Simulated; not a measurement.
# CH3Se2 radical: a spread of methods and bases, part 2 of 2

Gaussian basis; the settings change from run to run. Earlier steps stand in the parts before.

## Step 7: r2SCAN0/aug-pcseg-2

This run has charge -1, multiplicity 1, coordinates scaled by 1.12, D4 dispersion.

Input file in.yaml:

```yaml
crystal:
  periodic: [false, false, false]
  atoms:
    - {symbol: C, position_ang: [-0.440007, 0.463737, -0.368568]}
    - {symbol: Se, position_ang: [-0.056756, -0.692300, 1.444448]}
    - {symbol: Se, position_ang: [2.089875, -1.853804, 0.923131]}
    - {symbol: H, position_ang: [0.478623, 1.245038, -0.541040]}
    - {symbol: H, position_ang: [-1.488571, 1.066701, -0.197597]}
    - {symbol: H, position_ang: [-0.536013, -0.300940, -1.312006]}
basis:
  gaussian: {orbitals: aug-pcseg-2}
total_charge: -1
hamiltonian: {xc: {name: r2SCAN0}, dispersion: d4}
```

Run with:

```
dft run in.yaml --threads 4 --pin off --events-out ev --progress --plain --max-ram 10444MiB
```

Standard output:

```text
Functional definition: r2SCAN0
  name "r2SCAN0"
  cite "Bursch, Neugebauer, Ehlert & Grimme, J. Chem. Phys. 156, 134105 (2022) doi:10.1063/5.0086040"
  cite "Furness, Kaplan, Ning, Perdew & Sun, J. Phys. Chem. Lett. 11, 8208 (2020) doi:10.1021/acs.jpclett.0c02405"
  cite "Furness, Kaplan, Ning, Perdew & Sun, J. Phys. Chem. Lett. 11, 9248 (2020) doi:10.1021/acs.jpclett.0c03077"
  parent r2scan
  parameter a = 0.25
  parameter k0 = 0.174
  parameter k1 = 0.065
  parameter a1 = 4.9479
  exchange = (1 - a)*r2scan_x(k0 = k0, k1 = k1, a1 = a1) + a*exact_x
  correlation = r2scan_c
1299 factors; their error is unknown
mean field evaluation 1: about -131783.6718 eV, gradient 2.8e1 eV
mean field evaluation 2: about -131780.7520 eV, gradient 4.2e1 eV
mean field evaluation 4: about -131785.6518 eV, gradient 1.6e0 eV
mean field evaluation 8: about -131785.6618 eV, gradient 2.9e-2 eV
mean field evaluation 16: about -131786.4175 eV, gradient 4.2e-5 eV
mean field -131786.41750486 eV, -4843.0615152613 hartree, gradient 1.6e-5 eV, S^2 0.000000; 0 other end points of the search recorded, 0 dependent functions left out
reference -131786.41752829 eV, -4843.0615161224 hartree; 39, 39 occupied and 194, 194 virtual orbitals, 1299 factors
Total energy: -131786.45775522 eV, -4843.0629944350 hartree
```

It took 2.5 s on 4 threads of Intel Xeon Platinum 8488C, shared host; peak memory 0.61 GiB.

## Step 8: revPBE0/def2-TZVPP

This run has charge -1, multiplicity 1, atoms shaken by 0.08 Å, density fitting with def2-universal-jkfit, high accuracy.

Input file in.yaml:

```yaml
crystal:
  periodic: [false, false, false]
  atoms:
    - {symbol: C, position_ang: [-0.438786, 0.483998, -0.269645]}
    - {symbol: Se, position_ang: [0.002971, -0.620415, 1.341788]}
    - {symbol: Se, position_ang: [1.900314, -1.578942, 0.686829]}
    - {symbol: H, position_ang: [0.469350, 1.157682, -0.428621]}
    - {symbol: H, position_ang: [-1.415273, 0.909120, -0.174001]}
    - {symbol: H, position_ang: [-0.220725, -0.251333, -1.247007]}
basis:
  gaussian: {orbitals: def2-TZVPP, fitting: {mean_field: def2-universal-jkfit}}
total_charge: -1
hamiltonian: {xc: {name: revPBE0}}
accuracy: high
output: {forces: true}
```

The command is unchanged.

Standard output:

```text
Functional definition: revPBE0
  name "revPBE0"
  cite "Zhang & Yang, Phys. Rev. Lett. 80, 890 (1998) doi:10.1103/PhysRevLett.80.890"
  cite "Adamo & Barone, J. Chem. Phys. 110, 6158 (1999) doi:10.1063/1.478522"
  cite "Perdew, Burke & Ernzerhof, Phys. Rev. Lett. 77, 3865 (1996) doi:10.1103/PhysRevLett.77.3865"
  parameter a = 0.25
  parameter kappa = 1.245
  parameter beta = 0.06672455060314922
  exchange = (1 - a)*pbe_x(kappa = kappa, mu = beta*pi^2/3) + a*exact_x
  correlation = pbe_c(beta = beta)
661 factors; integrals over basis functions are off by at most 1.1e0 eV
mean field evaluation 1: about -131775.7699 eV, gradient 3.0e1 eV
mean field evaluation 2: about -131774.3092 eV, gradient 3.8e1 eV
mean field evaluation 4: about -131777.6213 eV, gradient 8.1e-1 eV
mean field evaluation 8: about -131777.6227 eV, gradient 2.1e-2 eV
mean field evaluation 16: about -131777.6227 eV, gradient 2.4e-6 eV
mean field -131777.62268972 eV, -4842.7383117664 hartree, gradient 3.9e-8 eV, S^2 0.000000; 0 other end points of the search recorded, 0 dependent functions left out
the calculation of the forces begins
reference -131777.62269244 eV, -4842.7383118663 hartree; 39, 39 occupied and 130, 130 virtual orbitals, 661 factors
Total energy: -131777.62269244 eV, -4842.7383118663 hartree
Atom 0 at    -0.438786     0.483998    -0.269645 Å, force     3.590280    -2.183804    -2.349867 eV/Å
Atom 1 at     0.002971    -0.620415     1.341788 Å, force    -1.781299     0.985294     0.181541 eV/Å
Atom 2 at     1.900314    -1.578942     0.686829 Å, force     1.595743    -0.782264    -0.515782 eV/Å
Atom 3 at     0.469350     1.157682    -0.428621 Å, force    -1.575437    -0.130878     0.526934 eV/Å
Atom 4 at    -1.415273     0.909120    -0.174001 Å, force    -0.504971     0.480453    -0.275990 eV/Å
Atom 5 at    -0.220725    -0.251333    -1.247007 Å, force    -1.324316     1.631199     2.433164 eV/Å
Dipole moment:    -0.467904     0.355368    -0.043487 e Å
```

It took 1.7 s on 4 threads of Intel Xeon Platinum 8488C, shared host; peak memory 0.37 GiB.

Largest force 4.815 eV/Å.

## Step 9: wB97X-V/def2-TZVPD

Options: charge +1, multiplicity 1, coordinates scaled by 1.25, density fitting with def2-universal-jkfit, a grid of angular degree 47, high accuracy.

Input file in.yaml:

```yaml
crystal:
  periodic: [false, false, false]
  atoms:
    - {symbol: C, position_ang: [-0.491079, 0.517563, -0.411349]}
    - {symbol: Se, position_ang: [-0.063343, -0.772656, 1.612107]}
    - {symbol: Se, position_ang: [2.332449, -2.068978, 1.030281]}
    - {symbol: H, position_ang: [0.534178, 1.389551, -0.603839]}
    - {symbol: H, position_ang: [-1.661352, 1.190514, -0.220532]}
    - {symbol: H, position_ang: [-0.598228, -0.335871, -1.464293]}
basis:
  gaussian: {orbitals: def2-TZVPD, fitting: {mean_field: def2-universal-jkfit}, final_grid: {core_spheres: 20, valence_spheres: 16, degree: 47}}
total_charge: 1
hamiltonian: {xc: {name: wB97X-V}}
accuracy: high
```

Launched as before.

Standard output:

```text
Functional definition: wB97X-V
  name "wB97X-V"
  cite "Mardirossian & Head-Gordon, Phys. Chem. Chem. Phys. 16, 9904 (2014) doi:10.1039/C3CP54374A"
  cite "Becke, J. Chem. Phys. 107, 8554 (1997) doi:10.1063/1.475007"
  cite "Vydrov & Van Voorhis, J. Chem. Phys. 133, 244103 (2010) doi:10.1063/1.3521275"
  parameter omega = 0.3/bohr
  parameter cx = 0.167
  parameter cx1 = 0.603
  parameter cx2 = 1.194
  parameter css0 = 0.556
  parameter css1 = -0.257
  parameter cos0 = 1.219
  parameter cos1 = -1.850
  parameter b = 6.0
  parameter c = 0.01
  exchange = spin_sum(e_x_unif_sr(omega)*poly(b97_u_x, 1 - cx, cx1, cx2)) + cx*exact_x_sr(omega) + exact_x_lr(omega)
  correlation = spin_sum(e_c_pw_same_spin*poly(b97_u_same, css0, css1))
      + integral(e_c_pw_opposite_spin*poly(b97_u_opposite, cos0, cos1)) + vv10(b, c)
661 factors; integrals over basis functions are off by at most 7.6e-1 eV
661 factors; integrals over basis functions are off by at most 3.5e-3 eV
mean field evaluation 1: about -131755.3861 eV, gradient 3.4e1 eV
mean field evaluation 2: about -131754.9595 eV, gradient 3.5e1 eV
mean field evaluation 4: about -131758.5319 eV, gradient 5.5e0 eV
mean field evaluation 8: about -131758.6398 eV, gradient 2.3e-1 eV
mean field evaluation 16: about -131758.6425 eV, gradient 3.6e-3 eV
mean field evaluation 32: about -131758.6425 eV, gradient 1.9e-6 eV
mean field -131758.64249209 eV, -4842.0408023687 hartree, gradient 9.5e-8 eV, S^2 0.000000; 2 other end points of the search recorded, 0 dependent functions left out
reference -131758.64249185 eV, -4842.0408023600 hartree; 38, 38 occupied and 140, 140 virtual orbitals, 661 factors
Total energy: -131758.64249185 eV, -4842.0408023600 hartree
```

It took 9.5 s on 4 threads of Intel Xeon Platinum 8488C, shared host; peak memory 0.64 GiB.

## Step 10: wB97X/x2c-TZVPPall

Options: density fitting with def2-universal-jkfit.

Input file in.yaml:

```yaml
crystal:
  periodic: [false, false, false]
  atoms:
    - {symbol: C, position_ang: [-0.392863, 0.414051, -0.329079]}
    - {symbol: Se, position_ang: [-0.050675, -0.618125, 1.289686]}
    - {symbol: Se, position_ang: [1.865959, -1.655182, 0.824225]}
    - {symbol: H, position_ang: [0.427342, 1.111641, -0.483071]}
    - {symbol: H, position_ang: [-1.329081, 0.952412, -0.176426]}
    - {symbol: H, position_ang: [-0.478583, -0.268697, -1.171434]}
basis:
  gaussian: {orbitals: x2c-TZVPPall, fitting: {mean_field: def2-universal-jkfit}}
magnetization: {spin_polarized: true, initial_magnetization: 1}
hamiltonian: {xc: {name: wB97X}}
output: {forces: true}
```

The command is unchanged.

Standard output:

```text
Functional definition: wB97X
  name "wB97X"
  cite "Chai & Head-Gordon, J. Chem. Phys. 128, 084106 (2008) doi:10.1063/1.2834918"
  cite "Becke, J. Chem. Phys. 107, 8554 (1997) doi:10.1063/1.475007"
  parameter omega = 0.3/bohr
  parameter cx = 0.157706
  parameter cx1 = 0.726479
  parameter cx2 = 1.04760
  parameter cx3 = -5.70635
  parameter cx4 = 13.2794
  parameter css1 = -4.33879
  parameter css2 = 18.2308
  parameter css3 = -31.7430
  parameter css4 = 17.2901
  parameter cos1 = 2.37031
  parameter cos2 = -11.3995
  parameter cos3 = 6.58405
  parameter cos4 = -3.78132
  # The coefficients of nought are those of the uniform gas.
  exchange = spin_sum(e_x_unif_sr(omega)*poly(b97_u_x, 1 - cx, cx1, cx2, cx3, cx4)) + cx*exact_x_sr(omega)
      + exact_x_lr(omega)
  correlation = spin_sum(e_c_pw_same_spin*poly(b97_u_same, 1, css1, css2, css3, css4))
      + integral(e_c_pw_opposite_spin*poly(b97_u_opposite, 1, cos1, cos2, cos3, cos4))
661 factors; integrals over basis functions are off by at most 9.6e-1 eV
661 factors; integrals over basis functions are off by at most 1.2e-6 eV
mean field evaluation 1: about -133328.8268 eV, gradient 2.3e1 eV
mean field evaluation 2: about -133329.5591 eV, gradient 2.0e1 eV
mean field evaluation 4: about -133331.1175 eV, gradient 1.1e0 eV
mean field evaluation 8: about -133331.1467 eV, gradient 1.7e-1 eV
mean field evaluation 16: about -133331.1486 eV, gradient 4.6e-4 eV
mean field -133331.14856978 eV, -4899.8293348411 hartree, gradient 2.9e-5 eV, S^2 0.756969; 2 other end points of the search recorded, 0 dependent functions left out
the calculation of the forces begins
reference -133331.14854396 eV, -4899.8293338921 hartree; 39, 38 occupied and 130, 131 virtual orbitals, 661 factors
Total energy: -133331.14854396 eV, -4899.8293338921 hartree
Relativity: scalar
Atom 0 at    -0.392863     0.414051    -0.329079 Å, force     0.061433    -0.071674     0.062808 eV/Å
Atom 1 at    -0.050675    -0.618125     1.289686 Å, force     0.088946    -0.021847    -0.074918 eV/Å
Atom 2 at     1.865959    -1.655182     0.824225 Å, force    -0.146243     0.092752     0.008675 eV/Å
Atom 3 at     0.427342     1.111641    -0.483071 Å, force    -0.066064    -0.029760    -0.011819 eV/Å
Atom 4 at    -1.329081     0.952412    -0.176426 Å, force     0.066654    -0.033884    -0.019624 eV/Å
Atom 5 at    -0.478583    -0.268697    -1.171434 Å, force    -0.004726     0.064411     0.034877 eV/Å
Dipole moment:    -0.298891     0.299744    -0.204755 e Å
```

Run time: 6.5 s. Hardware: 4 threads of Intel Xeon Platinum 8488C, shared host; peak memory 0.87 GiB.

Largest force 0.173 eV/Å, dipole 2.26 D, ⟨S²⟩ 0.757.

## Step 11: All runs side by side

```csv
level,charge,multiplicity,geometry,functions,energy (eV),time
B3LYP5/def2-SVPD,1,1,shaken,126,-131753.911,1 s
PBE/cc-pVDZ,0,2,scaled,83,-131762.564,0.75 s
CAM-B3LYP/cc-pVTZ-DK,0,4,shaken,158,-133332.263,3.5 s
r2SCAN/def2-SVPD,0,2,shaken,126,-131767.509,3 s
r2SCAN50/6-31G,0,2,shaken,73,-131760.792,1.6 s
r2SCAN0/aug-pcseg-2,-1,1,scaled,233,-131786.458,2.5 s
revPBE0/def2-TZVPP,-1,1,shaken,169,-131777.623,1.7 s
wB97X-V/def2-TZVPD,1,1,scaled,178,-131758.642,9.5 s
wB97X/x2c-TZVPPall,0,2,relaxed,169,-133331.149,6.5 s
```

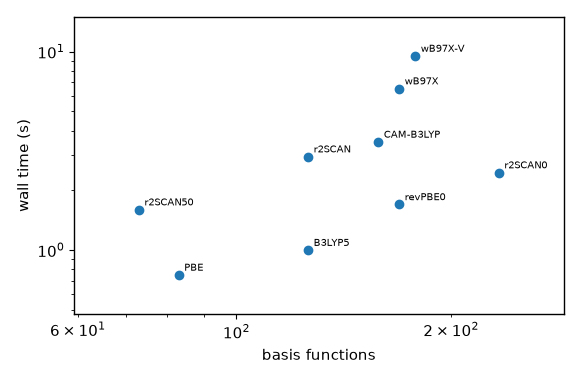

Wall time against the number of basis functions (shared host).

## Step 12: Outcome

This closing draws on all 2 parts.

```
quantity                      value
    runs                          9
quickest        PBE/cc-pVDZ, 0.75 s
 slowest  wB97X-V/def2-TZVPD, 9.5 s
```

The runs differ in state or geometry as well as level, so their energies can't be set against each other. wB97X-V/def2-TZVPD took 13 times as long as PBE/cc-pVDZ. The jobs differ in tasks and options as well as level. At the PBE0-D4/def2-TZVP geometry and in the same state, the sound runs without point charges leave forces up to 0.17 eV/Å (wB97X/x2c-TZVPPall), against 3.9 eV/Å where the atoms were moved.
